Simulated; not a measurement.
# SmSi4: from a guess to a relaxed structure

Aim: relax a trial structure of SmSi4 and see where it ends.

Program: an electronic-structure code. Level of theory: DFT PBE, scalar-relativistic, plane waves, PAW; 4f electrons in the core of a trivalent norm-conserving potential. These are calculated values, not measurements.

### Step 1. The structure to begin with

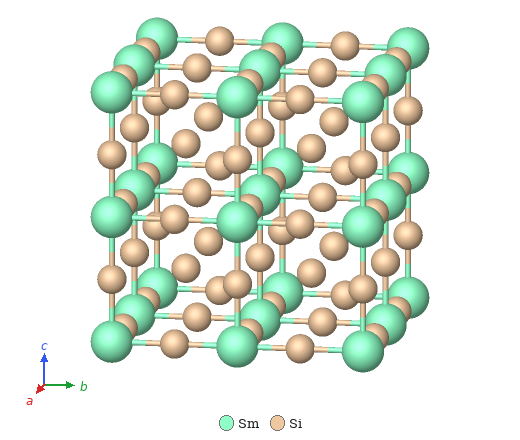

The starting structure, seen slightly off an axis (samarium green, silicon light orange). 2×2×2 cells are drawn. Atoms on the faces are drawn again on the opposite ones.

As a file:

```xyz
5
Lattice="4.4230 0.0000 0.0000 0.0000 4.4230 0.0000 0.0000 0.0000 4.4230" Properties=species:S:1:pos:R:3 pbc="T T T"
Sm    0.0000    0.0000    0.0000
Si    2.2115    0.0000    0.0000
Si    0.0000    2.2115    0.0000
Si    0.0000    0.0000    2.2115
Si    2.2115    2.2115    2.2115
```

Recipe of the guess: species swapped into a database cell of Co4N (Pm-3m, No. 221), with Si on the Co sites and Sm on the N sites. Its size is a rough estimate.

### Step 2. Probe: one point on a coarse mesh

The input, input.yaml:

```yaml
crystal:
  lattice:
    - [4.42295408, 0.0, 0.0]
    - [0.0, 4.42295408, 0.0]
    - [0.0, 0.0, 4.42295408]
  atoms:
    - { symbol: Sm, position: [0.0, 0.0, 0.0] }
    - { symbol: Si, position: [0.5, 0.0, 0.0] }
    - { symbol: Si, position: [0.0, 0.5, 0.0] }
    - { symbol: Si, position: [0.0, 0.0, 0.5] }
    - { symbol: Si, position: [0.5, 0.5, 0.5] }
basis:
  ecutwfc: 690
kpoints:
  mp_grid: { grid: [4, 4, 4] }
hamiltonian:
  xc: pbe
  pseudopotentials:
    kind: paw
    paw: { Sm: "pseudopotentials/pbe/nc/lanthanide_3plus/Sm.nc.paw" }
scf:
  occupations: { method: gaussian, width: 0.1 }
  lower_state_search: "off"
output:
  forces: true
  stress: true
  eigenvalues: true
```

Started as:

```
> dft run input.yaml --threads 1 --pin off --max-ram 2560MiB --backend cpu --events-out ev --progress --plain --runs-dir out
```

The program printed, shortened:

```text
[...]
SCF converged after 8 iterations
Free energy (F): -3620.377099 eV
[...]
E sigma→0 (E₀):  -3620.365021 eV
Entropy (-TS):   -0.024156 eV (-4.831 meV/atom)
Fermi energy:    10.547348 eV
[...]
--- Forces (eV/Å), atoms counted from 1 ---
  atom   1  Sm     0.00000000     0.00000000    -0.00000000
  atom   2  Si    -0.00000000    -0.00000000     0.00000000
  atom   3  Si    -0.00000000     0.00000000     0.00000000
  atom   4  Si    -0.00000000     0.00000000     0.00000000
  atom   5  Si     0.00000000     0.00000000     0.00000000
[...]
--- Stress (GPa, compression-positive) ---
       41.817155       0.000000       0.000000
        0.000000      41.817155       0.000000
        0.000000       0.000000      41.817155
  P = ⅓ Tr σ = 41.8172 GPa (418.172 kbar)
--- Band table (eV; the first three rows and the last of 10) ---
  k-point 0: bands = ["-29.2350", "-9.8108", "-9.8108", "-9.8108", "-0.3943", "3.1987", "3.1987", "6.3579", "7.8555", "7.8555", "7.8555", "10.3047", "10.3047", "10.3047", "12.0389", "12.0389", "12.0389", "14.0286", "14.0286"]
[...]
```

Wall time 1.1 s (1 thread of AMD EPYC 9R45 (Zen 5), shared host); peak memory 0.37 GiB.

From the probe: pressure 41.8 GPa, largest force 0.00 eV/Å, gap on this mesh none (metal). A cheap, loose relaxation comes first.

### Step 3. A loose first relaxation

Edit input.yaml of step 2 so:

```diff
@@ -27 +27,6 @@
   eigenvalues: true
+relax:
+  adjacent_minimum: "off"
+  f_tol: 0.04
+  max_steps: 70
+  cell: { stress_tol: 0.4 }
```

Started as:

```
> dft run input.yaml --threads 1 --pin off --max-ram 2560MiB --backend cpu --events-out ev --progress --plain --runs-dir out
```

The program printed:

```text
Warning: RAYON_NUM_THREADS=1 ignored (pool sized by the plan → 1); use --threads N
Sm: read from a norm-conserving record beside PAW files; such a site has no one-centre terms, and under a hybrid no exact exchange with its core (scaled_semilocal), whatever hamiltonian.pseudopotentials.frozen_core_exchange says
Engine: dft, x86_64-unknown-linux-gnu
Pseudopotentials: kind: paw
Pseudopotential: Sm, nc, valence charge 11, recommended cutoff 680.284656 eV (normal), <dir>
Pseudopotential: Si, paw, valence charge 4, recommended cutoff 420 eV (normal), Si.paw
Functional definition: PBE
  parameter kappa = 0.804
  parameter beta = 0.06672455060314922
  exchange = pbe_x(kappa = kappa, mu = beta*pi^2/3)
  correlation = pbe_c(beta = beta)
Crystal: 5 atoms, lattice volume = 86.524 Å³
Basis set: ecut = 690 eV, 3575 PW (Γ), exchange–correlation on 80×80×80 points (8 copies of the dense FFT grid, shifted against one another)
Bands: 19, of which v1, the nominal top of the filled ones, is band 14 counted from 1 (13 counted from 0)
Symmetry: 48 space group operations
Space group: Pm-3m (ITA 221), of the structure as read, at distance tolerance 4.4e-5 Å
k-points: 10 of 64
Non-local potential: Sm, projectors of the file, l = 0: 2, l = 1: 2, l = 2: 2, l = 3: 1
Non-local potential: Si, projectors of the file, l = 0: 2, l = 1: 2, l = 2: 2
PAW form: soft (Blöchl's): semilocal exchange-correlation on the pseudo side does not see the compensation charge
PAW one-centre angular grid: Si, 110 points (default); XC on 64 Gauss nodes
Initial density: superposition of atomic densities (chi_scale 0.1, normalization cell, long waves kept (reshape's long-wave potential 0.00 eV rms))
Initial wavefunctions: pseudopotential atomic-orbital guess
Functional: x = pbe(κ = 0.804, μ = 0.2195149727645171), c = pbe(β = 0.06672455060314922)
SCF iter   1: F=—  HF=-3626.813765 eV  |F-HF|=—  |Δ(HF+E_count)|=         —  Δρ=9.35e-2  dr2=2.60e1  ethr=3.10e-3  ⟨swp⟩=6.0  Hψ=1090  notcnv=0
preconditioner: auto → Resta (q_TF=auto, 2.247 Å⁻¹)  ε∞=7.3  [insulator: Δε(μ)=0.214 eV  Ē_g=6.908 eV  σ=0.100 eV  W_gap=0.61  n_scr=18 (ndim 8)  ℏωp=17.4 eV  f_vac=0.000  D(μ)=3.66/eV (n_scr^D=26)  ε∞_Penn≈7.3]
SCF iter   2: F=—  HF=-3620.965467 eV  |F-HF|=—  |Δ(HF+E_count)|=    5.85e0  Δρ=3.09e-2  dr2=2.29e0  ethr=3.10e-3  ⟨swp⟩=3.9  Hψ=522  notcnv=0  defer=8
preconditioner: auto → Kerker (q_TF=auto, 2.247 Å⁻¹)  [metal: Δε(μ)=0.040 eV  Ē_g=6.550 eV  σ=0.100 eV  W_gap=0.22  n_scr=18 (ndim 8)  ℏωp=17.4 eV  f_vac=0.000  D(μ)=3.79/eV (n_scr^D=26)]
SCF iter   3: F=—  HF=-3620.393951 eV  |F-HF|=—  |Δ(HF+E_count)|=   5.72e-1  Δρ=8.08e-3  dr2=5.11e-2  ethr=3.10e-3  ⟨swp⟩=3.2  Hψ=407  notcnv=0  defer=8
SCF iter   4: F=—  HF=-3620.376839 eV  |F-HF|=—  |Δ(HF+E_count)|=   1.71e-2  Δρ=1.65e-3  dr2=2.50e-3  ethr=1.89e-4  ⟨swp⟩=3.0  Hψ=378  notcnv=0  defer=8
SCF iter   5: F=—  HF=-3620.377045 eV  |F-HF|=—  |Δ(HF+E_count)|=   2.06e-4  Δρ=4.56e-4  dr2=2.17e-4  ethr=9.27e-6  ⟨swp⟩=2.8  Hψ=327  notcnv=0  defer=8
SCF iter   6: F=—  HF=-3620.377114 eV  |F-HF|=—  |Δ(HF+E_count)|=   6.86e-5  Δρ=7.93e-5  dr2=1.10e-5  ethr=8.04e-7  ⟨swp⟩=2.4  Hψ=273  notcnv=0  defer=8
SCF iter   7: F=—  HF=-3620.377099 eV  |F-HF|=—  |Δ(HF+E_count)|=   1.46e-5  Δρ=1.95e-5  dr2=7.59e-7  ethr=4.08e-8  ⟨swp⟩=2.3  Hψ=278  notcnv=0  defer=8
SCF iter   8: F=-3620.377099 eV  HF=-3620.377099 eV  |F-HF|=1.48e-8  |Δ(HF+E_count)|=   1.21e-7  Δρ=3.88e-6  dr2=2.54e-8  ethr=3.70e-10  ⟨swp⟩=10.4  Hψ=1289  notcnv=0
SCF 1 converged in 8 iterations: F = -3620.377099 eV  dr2 = 2.54e-8
relax step   1: F+E_penalty+E_count = -3620.37709887 eV  Δ(F+E_penalty+E_count) = +0.000e0 eV  max|allowed force component| = 2.104e-30 eV/Å  Δτ_max = 0.0000 Å  P = +41.817 GPa  Ω = 86.524 Å³  (8 SCF iters, dr2 threshold 1.00e-7 eV, accepted)
Crystal: 5 atoms, lattice volume = 99.805 Å³
Basis set: ecut = 690 eV, 4067 PW (Γ), exchange–correlation on 80×80×80 points (8 copies of the dense FFT grid, shifted against one another)
Initial density: handed on by an earlier stage of this run
Initial wavefunctions: those handed on with the density
SCF iter   1: F=—  HF=-3623.382539 eV  |F-HF|=—  |Δ(HF+E_count)|=         —  Δρ=1.87e-2  dr2=1.36e0  ethr=3.10e-3  ⟨swp⟩=7.4  Hψ=1122  notcnv=0
preconditioner: auto → Resta (q_TF=auto, 2.194 Å⁻¹)  ε∞=8.6  [insulator: Δε(μ)=0.185 eV  Ē_g=5.863 eV  σ=0.100 eV  W_gap=0.79  n_scr=18 (ndim 8)  ℏωp=16.2 eV  f_vac=0.000  D(μ)=2.27/eV (n_scr^D=18)  ε∞_Penn≈8.6]
SCF iter   2: F=—  HF=-3623.102107 eV  |F-HF|=—  |Δ(HF+E_count)|=   2.80e-1  Δρ=7.36e-3  dr2=1.41e-1  ethr=3.10e-3  ⟨swp⟩=2.6  Hψ=309  notcnv=0  defer=8
SCF iter   3: F=—  HF=-3623.069759 eV  |F-HF|=—  |Δ(HF+E_count)|=   3.23e-2  Δρ=1.95e-3  dr2=4.14e-3  ethr=5.22e-4  ⟨swp⟩=2.1  Hψ=286  notcnv=0  defer=10
SCF iter   4: F=—  HF=-3623.069365 eV  |F-HF|=—  |Δ(HF+E_count)|=   3.94e-4  Δρ=3.63e-4  dr2=1.95e-4  ethr=1.53e-5  ⟨swp⟩=2.8  Hψ=378  notcnv=0  defer=9
SCF iter   5: F=—  HF=-3623.069412 eV  |F-HF|=—  |Δ(HF+E_count)|=   4.70e-5  Δρ=8.59e-5  dr2=9.51e-6  ethr=7.21e-7  ⟨swp⟩=2.2  Hψ=271  notcnv=0  defer=9
SCF iter   6: F=-3623.069414 eV  HF=-3623.069413 eV  |F-HF|=7.45e-8  |Δ(HF+E_count)|=   1.71e-6  Δρ=1.87e-5  dr2=3.13e-7  ethr=1.85e-9  ⟨swp⟩=11.1  Hψ=1201  notcnv=0
SCF 2 converged in 6 iterations: F = -3623.069414 eV  dr2 = 3.13e-7
relax step   2: F+E_penalty+E_count = -3623.06941357 eV  Δ(F+E_penalty+E_count) = -2.692e0 eV  max|allowed force component| = 9.532e-31 eV/Å  Δτ_max = 0.0000 Å  P = +24.224 GPa  Ω = 99.805 Å³  energy of the carried Pulay correction = -1.613e-4 eV  (6 SCF iters, dr2 threshold 5.00e-7 eV, accepted)
Crystal: 5 atoms, lattice volume = 114.380 Å³
Basis set: ecut = 690 eV, 4729 PW (Γ), exchange–correlation on 80×80×80 points (8 copies of the dense FFT grid, shifted against one another)
SCF iter   1: F=—  HF=-3624.822874 eV  |F-HF|=—  |Δ(HF+E_count)|=         —  Δρ=1.34e-2  dr2=8.72e-1  ethr=3.10e-3  ⟨swp⟩=7.3  Hψ=1083  notcnv=0
preconditioner: auto → Resta (q_TF=auto, 2.145 Å⁻¹)  ε∞=8.8  [insulator: Δε(μ)=0.100 eV  Ē_g=5.421 eV  σ=0.100 eV  W_gap=0.51  n_scr=18 (ndim 8)  ℏωp=15.1 eV  f_vac=0.000  D(μ)=3.84/eV (n_scr^D=26)  ε∞_Penn≈8.8]
SCF iter   2: F=—  HF=-3624.667779 eV  |F-HF|=—  |Δ(HF+E_count)|=   1.55e-1  Δρ=4.58e-3  dr2=3.73e-2  ethr=3.10e-3  ⟨swp⟩=1.2  Hψ=272  notcnv=0  defer=2
preconditioner: auto → Kerker (q_TF=auto, 2.145 Å⁻¹)  [metal: Δε(μ)=0.091 eV  Ē_g=5.451 eV  σ=0.100 eV  W_gap=0.46  n_scr=18 (ndim 8)  ℏωp=15.1 eV  f_vac=0.000  D(μ)=2.67/eV (n_scr^D=18)]
SCF iter   3: F=—  HF=-3624.659525 eV  |F-HF|=—  |Δ(HF+E_count)|=   8.25e-3  Δρ=2.09e-3  dr2=6.18e-3  ethr=1.38e-4  ⟨swp⟩=2.1  Hψ=325  notcnv=0  defer=10
SCF iter   4: F=—  HF=-3624.658442 eV  |F-HF|=—  |Δ(HF+E_count)|=   1.08e-3  Δρ=4.00e-4  dr2=3.99e-4  ethr=2.29e-5  ⟨swp⟩=2.6  Hψ=312  notcnv=0  defer=10
SCF iter   5: F=—  HF=-3624.658542 eV  |F-HF|=—  |Δ(HF+E_count)|=   1.00e-4  Δρ=1.45e-4  dr2=3.43e-5  ethr=1.48e-6  ⟨swp⟩=2.1  Hψ=276  notcnv=0  defer=10
SCF iter   6: F=—  HF=-3624.658546 eV  |F-HF|=—  |Δ(HF+E_count)|=   3.97e-6  Δρ=3.35e-5  dr2=1.95e-6  ethr=1.27e-7  ⟨swp⟩=2.3  Hψ=296  notcnv=0  defer=10
SCF iter   7: F=-3624.658547 eV  HF=-3624.658547 eV  |F-HF|=2.30e-10  |Δ(HF+E_count)|=   2.09e-7  Δρ=4.23e-6  dr2=2.31e-8  ethr=1.85e-9  ⟨swp⟩=10.1  Hψ=1148  notcnv=0
SCF 3 converged in 7 iterations: F = -3624.658547 eV  dr2 = 2.31e-8
relax step   3: F+E_penalty+E_count = -3624.65854660 eV  Δ(F+E_penalty+E_count) = -1.589e0 eV  max|allowed force component| = 1.479e-31 eV/Å  Δτ_max = 0.0000 Å  P = +11.914 GPa  Ω = 114.380 Å³  energy of the carried Pulay correction = -3.140e-4 eV  (7 SCF iters, dr2 threshold 5.00e-7 eV, accepted)
[... 11 lines left out ...]
relax step   4: F+E_penalty+E_count = -3625.47932844 eV  Δ(F+E_penalty+E_count) = -8.208e-1 eV  max|allowed force component| = 4.667e-31 eV/Å  Δτ_max = 0.0000 Å  P = +5.257 GPa  Ω = 130.309 Å³  energy of the carried Pulay correction = -4.578e-4 eV  (7 SCF iters, dr2 threshold 5.00e-7 eV, accepted)
[... 13 lines left out ...]
relax step   5: F+E_penalty+E_count = -3625.74353605 eV  Δ(F+E_penalty+E_count) = -2.642e-1 eV  max|allowed force component| = 1.157e-30 eV/Å  Δτ_max = 0.0000 Å  P = -0.201 GPa  Ω = 148.116 Å³  energy of the carried Pulay correction = -5.963e-4 eV  (8 SCF iters, dr2 threshold 5.00e-7 eV, accepted)
[... 11 lines left out ...]
relax step   6: F+E_penalty+E_count = -3625.83665166 eV  Δ(F+E_penalty+E_count) = -9.312e-2 eV  max|allowed force component| = 2.314e-30 eV/Å  Δτ_max = 0.0000 Å  P = +0.551 GPa  Ω = 148.116 Å³  stress off target by 5.51e-1 GPa  SCF on the basis re-selected at this cell (its energy is not comparable with the rows above)  (6 SCF iters)
[... 13 lines left out ...]
relax step   7: F+E_penalty+E_count = -3625.84078218 eV  Δ(F+E_penalty+E_count) = -4.131e-3 eV  max|allowed force component| = 5.752e-32 eV/Å  Δτ_max = 0.0000 Å  P = +0.103 GPa  Ω = 150.162 Å³  energy of the carried Pulay correction = -1.362e-5 eV  (6 SCF iters, dr2 threshold 5.00e-7 eV, accepted)
iter 1 solved again at ethr=1.40e-8 eV; its pass at ethr=3.10e-3 eV (dr2=3.78e-6 eV) is discarded
SCF iter   1: F=—  HF=-3625.840831 eV  |F-HF|=—  |Δ(HF+E_count)|=         —  Δρ=3.52e-6  dr2=5.09e-9  ethr=1.40e-8  ⟨swp⟩=4.5  Hψ=1795  notcnv=0
preconditioner: auto → Resta (q_TF=auto, 2.050 Å⁻¹)  ε∞=8.8  [insulator: Δε(μ)=0.186 eV  Ē_g=4.737 eV  σ=0.100 eV  W_gap=0.66  n_scr=26 (ndim 8)  ℏωp=13.2 eV  f_vac=0.000  D(μ)=0.94/eV (n_scr^D=0)  ε∞_Penn≈8.8]
SCF iter   2: F=—  HF=-3625.840796 eV  |F-HF|=—  |Δ(HF+E_count)|=   3.46e-5  Δρ=1.86e-6  dr2=1.57e-9  ethr=1.19e-11  ⟨swp⟩=5.3  Hψ=1036  notcnv=0
SCF iter   3: F=-3625.840796 eV  HF=-3625.840796 eV  |F-HF|=1.18e-9  |Δ(HF+E_count)|=   3.00e-8  Δρ=4.77e-7  dr2=3.64e-10  ethr=5.81e-12  ⟨swp⟩=3.1  Hψ=741  notcnv=0
SCF 8 converged in 3 iterations: F = -3625.840796 eV  dr2 = 3.64e-10
relax step   8: F+E_penalty+E_count = -3625.84079608 eV  Δ(F+E_penalty+E_count) = -1.390e-5 eV  max|allowed force component| = 4.224e-31 eV/Å  Δτ_max = 0.0000 Å  P = +0.103 GPa  Ω = 150.162 Å³  stress off target by 1.03e-1 GPa  SCF on the basis re-selected at this cell (its energy is not comparable with the rows above)  (3 SCF iters)
basis re-selected at this cell: Δ(F+E_penalty+E_count) = -1.390e-5 eV, ΔP = +0.000 GPa vs the last step (what re-selecting the basis moved, of the pressure what is left beyond the Pulay correction that the steps carried, after the strain that the cell walked since its last selection, with what the two solves' SCF thresholds leave and, on support functions, any second-order correction that the steps lacked; it is no measure of the basis error at this ecutwfc). This SCF's stress stands 1.03e-1 GPa from its target on what of the cell is left free (relax.cell.stress_tol is 4.00e-1 GPa) and its largest allowed force component is 4.22e-31 eV/Å (relax.f_tol is 4.00e-2 eV/Å): within both
SCF converged after 3 iterations
Free energy (F): -3625.840796 eV
Harris-Foulkes:  -3625.840796 eV  (|F-HF|=1.18e-9)
Internal energy: -3625.836104 eV  (E = F + TS)
E sigma→0 (E₀):  -3625.838450 eV
Entropy (-TS):   -0.004692 eV (-0.938 meV/atom)
Fermi energy:    4.416547 eV
--- Per-component energies (eV) ---
  E_band       = -140.315085
  E_kinetic    = 405.878401
  E_local      = -975.967305  (includes V_loc(G=0)·N_el)
  E_nonlocal   = 138.195199
  E_hartree    = 330.357194
  E_xc         = -485.022876
  E_vxc        = -363.315888  (∫ρ·V_xc dr)
  E_paw        = -2046.862036  (= ΣΔE_a)
  E_vpaw       = -5.819895  (= ΣTr[D̂ρ^β])
  E_aug_tail   = 0.000005  (compensation charges beyond the density's cutoff)
  E_ewald      = -992.414686
  E_smearing   = -0.004692  (= −TS)
  E_closure    = 0.000000  (closes the sum)
  Σ components = -3625.840796   (vs F -3625.840796, Δ=0.00e0)
--- Forces (eV/Å), atoms counted from 1 ---
  atom   1  Sm    -0.00000000     0.00000000     0.00000000
  atom   2  Si     0.00000000    -0.00000000     0.00000000
  atom   3  Si    -0.00000000     0.00000000    -0.00000000
  atom   4  Si    -0.00000000    -0.00000000     0.00000000
  atom   5  Si    -0.00000000    -0.00000000     0.00000000
  max |Σ_I F_I| component: 5.18e-31 eV/Å
--- Stress (GPa, compression-positive) ---
        0.102824       0.000000      -0.000000
        0.000000       0.102824      -0.000000
        0.000000      -0.000000       0.102824
  P = ⅓ Tr σ = 0.1028 GPa (1.028 kbar)
--- Band table (eV; the first three rows and the last of 10) ---
  k-point 0: bands = ["-34.9726", "-14.7574", "-14.7574", "-14.7574", "-4.0639", "-1.9013", "-1.9013", "-1.4062", "2.8024", "2.8024", "2.8024", "5.6824", "5.6824", "5.6824", "5.9954", "5.9954", "5.9954", "6.1068", "6.1068"]
  k-point 1: bands = ["-34.9723", "-14.7815", "-14.7567", "-14.7567", "-3.7586", "-2.1080", "-1.8686", "-1.3087", "2.8839", "2.8839", "3.0990", "4.6316", "4.6316", "4.8913", "5.1283", "5.9724", "5.9724", "6.0732", "6.4516"]
  k-point 2: bands = ["-34.9720", "-14.8052", "-14.7559", "-14.7559", "-3.0790", "-2.8912", "-1.8349", "-0.8404", "2.8185", "2.9729", "2.9729", "4.2135", "4.2135", "4.7304", "4.7888", "5.2191", "5.8229", "5.8229", "6.1579"]
  k-point 9: bands = ["-34.9707", "-14.8016", "-14.8016", "-14.8016", "-2.2636", "-1.3273", "-1.3273", "-1.3273", "1.4418", "1.4418", "1.4418", "1.9388", "3.2222", "3.2222", "6.2529", "6.2529", "6.2529", "7.4164", "7.4164"]
--- Relaxed structure (6 steps of the walk, 6 accepted, 2 SCFs on fresh bases) ---
  F+E_penalty+E_count = -3625.84079608 eV   max|allowed force component| = 4.224e-31 eV/Å   (the final SCF, on the basis selected at the relaxed cell)
  cell:  # Å, volume = 150.1616 Å³
    - [5.315200359325817, 9.228414316855502e-34, 3.370377402677662e-33]
    - [-1.1314838423275012e-33, 5.315200359325817, 0.0]
    - [2.8567960841744e-33, 0.0, 5.315200359325817]
  atoms:
    - { symbol: Sm, position: [3.494403858632433e-34, -3.737524376315278e-34, -7.475048752631009e-35] }
    - { symbol: Si, position: [0.5, 4.027817531757372e-34, 4.136677465048346e-35] }
    - { symbol: Si, position: [-7.681882625883197e-34, 0.5, 1.2337459106282178e-35] }
    - { symbol: Si, position: [-5.069244226905508e-34, -9.79739399616718e-35, 0.5] }
    - { symbol: Si, position: [0.5, 0.5, 0.5] }
```

Run time: 9.7 s. Hardware: 1 thread of AMD EPYC 9R45 (Zen 5), shared host; peak memory 0.47 GiB.

Relaxation path:

| step | energy from step 1 (eV/cell) | largest force component (eV/Å) | pressure (GPa) | volume (Å³) |
| --- | --- | --- | --- | --- |
| 1 | 0.0000 | 0.0000 | 41.82 | 86.52 |
| 2 | -2.6923 | 0.0000 | 24.22 | 99.81 |
| 3 | -4.2814 | 0.0000 | 11.91 | 114.38 |
| 4 | -5.1022 | 0.0000 | 5.26 | 130.31 |
| 5 | -5.3664 | 0.0000 | -0.20 | 148.12 |
| 6 | -5.4596 | 0.0000 | 0.55 | 148.12 |
| 7 | -5.4637 | 0.0000 | 0.10 | 150.16 |
| 8 | -5.4637 | 0.0000 | 0.10 | 150.16 |

Step 1 is the start. Steps 6, 8 each repeat the geometry before them on a plane-wave basis chosen anew, so the energy can jump there without any move.

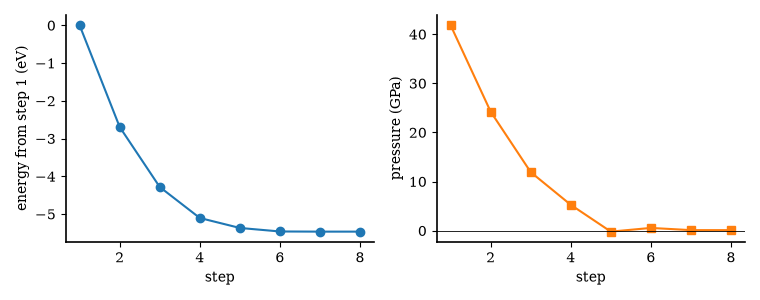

Energy and pressure along the relaxation.

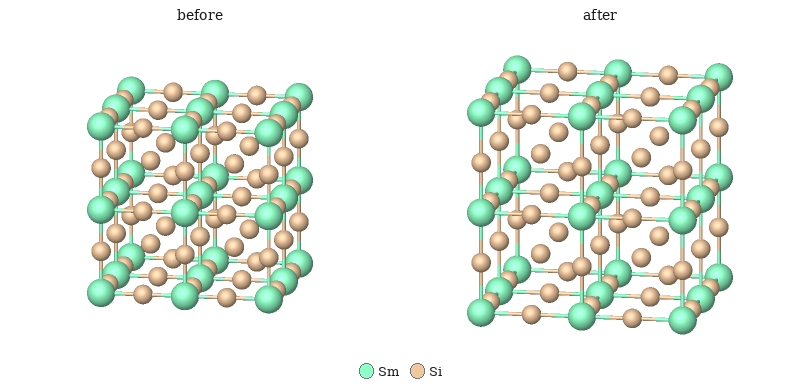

Before and after, at one scale.

|  | before | after | change |
| --- | --- | --- | --- |
| a (Å) | 4.423 | 5.315 | +20.2 % |
| b (Å) | 4.423 | 5.315 | +20.2 % |
| c (Å) | 4.423 | 5.315 | +20.2 % |
| volume (Å³/atom) | 17.30 | 30.03 | +73.5 % |
| shortest distance (Å) | 2.211 | 2.658 | +20.2 % |
| space group (0.01 Å) | Pm-3m | Pm-3m | same |

The run keeps the 48 symmetry operations of the start, so it could not have lowered the symmetry.

(Continued in part 2 of 2.)
